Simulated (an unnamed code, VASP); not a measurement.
# CdS: VASP beside the unnamed code

One calculation is typed for both programs; each brings its own data sets and cutoff. How far apart do they land? The cell is taken from a series of runs on this material, whose earlier steps may have relaxed or scaled it; both programs get it as it stands.

Calculated with the unnamed code; plane waves, with VASP 6.6.1 beside it; single point at RPBE.

## 1. Set-up

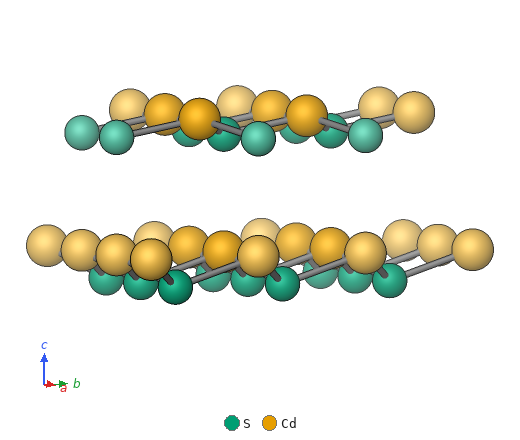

Start, viewed from the side, with the c axis up; sulfur teal, cadmium orange. Some periodic images of atoms are drawn too.

The cell holds 16 atoms: 8 S and 8 Cd. Cell: a = 8.231 Å, b = 8.231 Å, c = 24.531 Å, α = 90.0°, β = 90.0°, γ = 120.0°. It derives from CdS. Vacuum lies along c.

Coordinates:

```xyz
16
Lattice="8.2307 0.0000 0.0000 -4.1154 7.1280 0.0000 0.0000 0.0000 24.5309" Properties=species:S:1:pos:R:3
S     4.1154    0.0000    7.7000
S     2.0577    3.5640    7.7000
S     0.0000    0.0000    7.7000
S    -2.0577    3.5640    7.7000
S     2.0577    5.9400   11.8146
S     4.1154    2.3760   11.8146
S    -2.0577    5.9400   11.8146
S     0.0000    2.3760   11.8146
Cd   -2.0577    5.9400    8.5400
Cd    0.0000    2.3760    8.5400
Cd    2.0577    5.9400    8.5400
Cd    4.1154    2.3760    8.5400
Cd    0.0000    4.7520   12.3070
Cd    2.0577    1.1880   12.3070
Cd    4.1154    4.7520   12.3070
Cd    6.1730    1.1880   12.3070
```

## 2. VASP: single point, RPBE

With cell and atoms fixed, the geometry can't cause a difference; cores, projectors, grids and the points listed under the comparison can.

Lines of VASP's logs that name or quote its potential files are left out.

INCAR

```
SYSTEM = CdS
PREC = Accurate
ENCUT = 580
EDIFF = 1E-06
NELM = 100
ISMEAR = 0
SIGMA = 0.05
LREAL = .FALSE.
ALGO = Normal
GGA = RP
NBANDS = 128
LORBIT = 11
LWAVE = .FALSE.
LCHARG = .FALSE.
NCORE = 4
ISIF = 0
LDIPOL = .TRUE.
IDIPOL = 3
DIPOL = 0.5 0.5 0.412
LVHAR = .TRUE.
```

POSCAR

```
CdS
1.0
    8.2307229330      0.0000000000      0.0000000000
   -4.1153614665      7.1280151515      0.0000000000
    0.0000000000      0.0000000000     24.5309232084
S Cd
8 8
Direct
    0.5000000000      0.0000000000      0.3138895300
    0.5000000000      0.5000000000      0.3138895300
    0.0000000000      0.0000000000      0.3138895300
    0.0000000000      0.5000000000      0.3138895300
    0.6666666700      0.8333333300      0.4816207496
    0.6666666700      0.3333333300      0.4816207496
    0.1666666700      0.8333333300      0.4816207496
    0.1666666700      0.3333333300      0.4816207496
    0.1666666700      0.8333333300      0.3481338500
    0.1666666700      0.3333333300      0.3481338500
    0.6666666700      0.8333333300      0.3481338500
    0.6666666700      0.3333333300      0.3481338500
    0.3333333300      0.6666666700      0.5016951168
    0.3333333300      0.1666666700      0.5016951168
    0.8333333300      0.6666666700      0.5016951168
    0.8333333300      0.1666666700      0.5016951168
```

KPOINTS

```
Automatic mesh
0
Gamma
2 2 1
0 0 0
```

The projector-augmented-wave data sets are S_GW and Cd_sv_GW (PBE family, release 64).

Command:

```sh
$ mpirun -np 4 vasp_std
```

Numbers of over 12 decimals in the logs are rounded to 6 here.

The program printed:

```text
[banner, memory and clock lines left out]
running    4 mpi-ranks, on    1 nodes
 distrk:  each k-point on    4 cores,    1 groups
 distr:  one band on    4 cores,    1 groups

 POSCAR found type information on POSCAR S Cd
 POSCAR found :  2 types and      16 ions
|                                                                             |
|               ----> ADVICE to this user running VASP <----                  |
|                                                                             |
|     You enforced a specific xc type in the INCAR file but a different       |
|     [... a line on the potential file left out ...]
|     I HOPE YOU KNOW WHAT YOU ARE DOING!                                     |
|                                                                             |

 LDA part: xc-table for (Slater+PW92), standard interpolation
 POSCAR, INCAR and KPOINTS ok, starting setup
 FFT: planning ... GRIDC
 FFT: planning ... GRID_SOFT
 FFT: planning ... GRID
 WAVECAR not read
 entering main loop
       N       E                     dE             d eps       ncg     rms          rms(c)
DAV:   1     0.346535204973E+04    0.34654E+04   -0.11344E+05   624   0.152E+03
DAV:   2     0.738790492850E+03   -0.27266E+04   -0.24035E+04   560   0.811E+02
DAV:   3     0.223678872036E+02   -0.71642E+03   -0.69809E+03   848   0.329E+02
DAV:   4    -0.455290538507E+02   -0.67897E+02   -0.66955E+02   840   0.200E+02
DAV:   5    -0.473645320487E+02   -0.18355E+01   -0.18298E+01   848   0.273E+01    0.552E+01
DAV:   6    -0.403963429588E+02    0.69682E+01   -0.13845E+01   968   0.317E+01    0.427E+01
DAV:   7    -0.420090487131E+02   -0.16127E+01   -0.11737E+01   792   0.140E+01    0.768E+00
DAV:   8    -0.406675319198E+02    0.13415E+01   -0.10576E+01   880   0.168E+01    0.244E+00
DAV:   9    -0.402954351936E+02    0.37210E+00   -0.12429E+00   864   0.704E+00    0.179E+00
DAV:  10    -0.402490831682E+02    0.46352E-01   -0.32352E-01   920   0.247E+00    0.847E-01
DAV:  11    -0.402373527946E+02    0.11730E-01   -0.23767E-01   832   0.150E+00    0.738E-01
DAV:  12    -0.402334681503E+02    0.38846E-02   -0.72953E-03   920   0.377E-01    0.290E-01
DAV:  13    -0.402426560720E+02   -0.91879E-02   -0.68230E-03   792   0.398E-01    0.781E-01
DAV:  14    -0.402336701155E+02    0.89860E-02   -0.15460E-01   728   0.463E-01    0.318E-01
[...]
DAV:  22    -0.402313013785E+02   -0.37805E-04   -0.67509E-06   400   0.840E-03    0.407E-03
DAV:  23    -0.402313090038E+02   -0.76253E-05   -0.98537E-07   376   0.679E-03    0.305E-03
DAV:  24    -0.402313159269E+02   -0.69231E-05   -0.51768E-07   360   0.529E-03    0.116E-03
DAV:  25    -0.402313349613E+02   -0.19034E-04   -0.13286E-06   344   0.697E-03    0.327E-03
DAV:  26    -0.402313370619E+02   -0.21007E-05   -0.28651E-07   344   0.426E-03    0.137E-03
DAV:  27    -0.402313403332E+02   -0.32713E-05   -0.34109E-07   360   0.272E-03    0.268E-03
DAV:  28    -0.402313424923E+02   -0.21591E-05   -0.18250E-07   336   0.357E-03    0.203E-03
DAV:  29    -0.402313427324E+02   -0.24012E-06   -0.72190E-08   352   0.217E-03
   1 F= -.40231343E+02 E0= -.40222758E+02  d E =-.171703E-01
```

Parts of OUTCAR (step 2):

```text
ion  position               nearest neighbor table
   1  0.500  0.000  0.314-   9 2.52  12 2.52  11 2.52
   2  0.500  0.500  0.314-  10 2.52  11 2.52  12 2.52
   3  0.000  0.000  0.314-  11 2.52  10 2.52   9 2.52
   4  0.000  0.500  0.314-  12 2.52   9 2.52  10 2.52
   5  0.667  0.833  0.482-  15 2.43  13 2.43  16 2.43
   6  0.667  0.333  0.482-  16 2.43  14 2.43  15 2.43
   7  0.167  0.833  0.482-  13 2.43  15 2.43  14 2.43
   8  0.167  0.333  0.482-  14 2.43  16 2.43  13 2.43
   9  0.167  0.833  0.348-   1 2.52   4 2.52   3 2.52
  10  0.167  0.333  0.348-   2 2.52   3 2.52   4 2.52
  11  0.667  0.833  0.348-   3 2.52   2 2.52   1 2.52
  12  0.667  0.333  0.348-   4 2.52   1 2.52   2 2.52
  13  0.333  0.667  0.502-   7 2.43   5 2.43   8 2.43
  14  0.333  0.167  0.502-   8 2.43   6 2.43   7 2.43
  15  0.833  0.667  0.502-   5 2.43   7 2.43   6 2.43
  16  0.833  0.167  0.502-   6 2.43   8 2.43   5 2.43

  LATTYP: Found a hexagonal cell.
 ALAT       =     8.2307229330
 C/A-ratio  =     2.9804093040

 Subroutine GETGRP returns: Found  6 space group operations
 (whereof  6 operations were pure point group operations)

The static configuration has the point symmetry C_3v.

 Found      2 irreducible k-points:

   k-points           NKPTS =      2   k-points in BZ     NKDIM =      2   number of bands    NBANDS=    128

   dimension x,y,z NGX =    70 NGY =   70 NGZ =  196
   dimension x,y,z NGXF=   140 NGYF=  140 NGZF=  392

   ENCUT  =  580.0 eV  42.63 Ry    6.53 a.u.  16.16 16.16 48.17*2*pi/ulx,y,z

   NELECT =     208.0000    total number of electrons

 k-points in reciprocal lattice and weights: Automatic mesh
   0.00000000  0.00000000  0.00000000       0.250
   0.50000000  0.00000000  0.00000000       0.750

 dipolmoment           0.000000      0.000000     -1.218673 electrons x Angstroem

 average (electrostatic) potential at core
       1 -95.7888       2 -95.7888       3 -95.7888       4 -95.7888       5 -97.8318
       6 -97.8318       7 -97.8318       8 -97.8318       9 -96.0817      10 -96.0817
      11 -96.0817      12 -96.0817      13 -98.0227      14 -98.0227      15 -98.0227
      16 -98.0227

 E-fermi :  -2.1841

 k-point     1 :       0.0000    0.0000    0.0000
  band No.  band energies     occupation
    ...
    101      -3.0653      2.00000
    102      -3.0653      2.00000
    103      -2.2123      1.57600
    104      -2.2123      1.57599
    105      -2.1773      0.84801
    106      -0.7877      0.00000
    107      -0.7877      0.00000
    108      -0.7877      0.00000
    109      -0.2393      0.00000
    110      -0.0462      0.00000
    ...

 k-point     2 :       0.5000    0.0000    0.0000
  band No.  band energies     occupation
    ...
    100      -3.2862      2.00000
    101      -2.9723      2.00000
    102      -2.9723      2.00000
    103      -2.7370      2.00000
    104      -2.7370      2.00000
    105      -1.1499      0.00000
    106      -1.1499      0.00000
    107      -0.5789      0.00000
    108      -0.5789      0.00000
    109       0.4689      0.00000
    ...

  energy-cutoff  :      580.00
  volume of cell :     1439.20
      direct lattice vectors                 reciprocal lattice vectors
     8.230722933  0.000000000  0.000000000     0.121496011  0.070145754  0.000000000
    -4.115361466  7.128015151  0.000000000     0.000000000  0.140291509  0.000000000
     0.000000000  0.000000000 24.530923208     0.000000000  0.000000000  0.040764874

 POSITION                                       TOTAL-FORCE (eV/Angst)
 -----------------------------------------------------------------------------------
      4.11536      0.00000      7.70000        -0.000000      0.000000      0.636188
      2.05768      3.56401      7.70000        -0.000000      0.000000      0.636188
      0.00000      0.00000      7.70000        -0.000000      0.000000      0.636188
     -2.05768      3.56401      7.70000        -0.000000      0.000000      0.636188
      2.05768      5.94001     11.81460         0.000000      0.000000      0.022759
      4.11536      2.37601     11.81460        -0.000000     -0.000000      0.022759
     -2.05768      5.94001     11.81460        -0.000000     -0.000000      0.022759
      0.00000      2.37601     11.81460        -0.000000     -0.000000      0.022759
     -2.05768      5.94001      8.54004        -0.000000     -0.000000     -0.625895
      0.00000      2.37601      8.54004         0.000000      0.000000     -0.625895
      2.05768      5.94001      8.54004         0.000000     -0.000000     -0.625895
      4.11536      2.37601      8.54004         0.000000      0.000000     -0.625895
     -0.00000      4.75201     12.30704        -0.000000      0.000000     -0.033052
      2.05768      1.18800     12.30704        -0.000000      0.000000     -0.033052
      4.11536      4.75201     12.30704        -0.000000     -0.000000     -0.033052
      6.17304      1.18800     12.30704         0.000000      0.000000     -0.033052
 -----------------------------------------------------------------------------------
    total drift:                               -0.000055      0.000033      0.002613

  FREE ENERGIE OF THE ION-ELECTRON SYSTEM (eV)
  ---------------------------------------------------
  free  energy   TOTEN  =       -40.2313427324 eV

  energy  without entropy=      -40.2141724180  energy(sigma->0) =      -40.22275758

 vacuum level on the upper side and lower side of the slab         0.439         4.198

 total charge
# of ion       s       p       d       f       tot
--------------------------------------------------
    1        1.334   2.313   0.019   0.000   3.666
    2        1.334   2.313   0.019   0.000   3.666
    3        1.334   2.313   0.019   0.000   3.666
    4        1.334   2.313   0.019   0.000   3.666
    5        1.321   2.373   0.026   0.000   3.720
    6        1.321   2.373   0.026   0.000   3.720
    7        1.321   2.373   0.026   0.000   3.720
    8        1.321   2.373   0.026   0.000   3.720
    9        2.284   6.174   9.189   0.006  17.653
   10        2.284   6.174   9.189   0.006  17.653
   11        2.284   6.174   9.189   0.006  17.653
   12        2.284   6.174   9.189   0.006  17.653
   13        2.299   6.204   9.182   0.008  17.693
   14        2.299   6.204   9.182   0.008  17.693
   15        2.299   6.204   9.182   0.008  17.693
   16        2.299   6.204   9.182   0.008  17.693
--------------------------------------------------
tot         28.954  68.259  73.662   0.056 170.932
```

(Continued in part 2 of 2.)

[Lines on the potential files, build, host, timing and source positions are cut from VASP's logs without a mark.]

[Logs are printed without paths, hosts, clocks, repeated set-up lines and the standing remarks that a program may print on its own settings, such as how far it seeks lower states.]

[Hosts, paths, dates, database ids (printed as entryN), source tags and the programs' standing remarks are cut or masked in the printed files.]
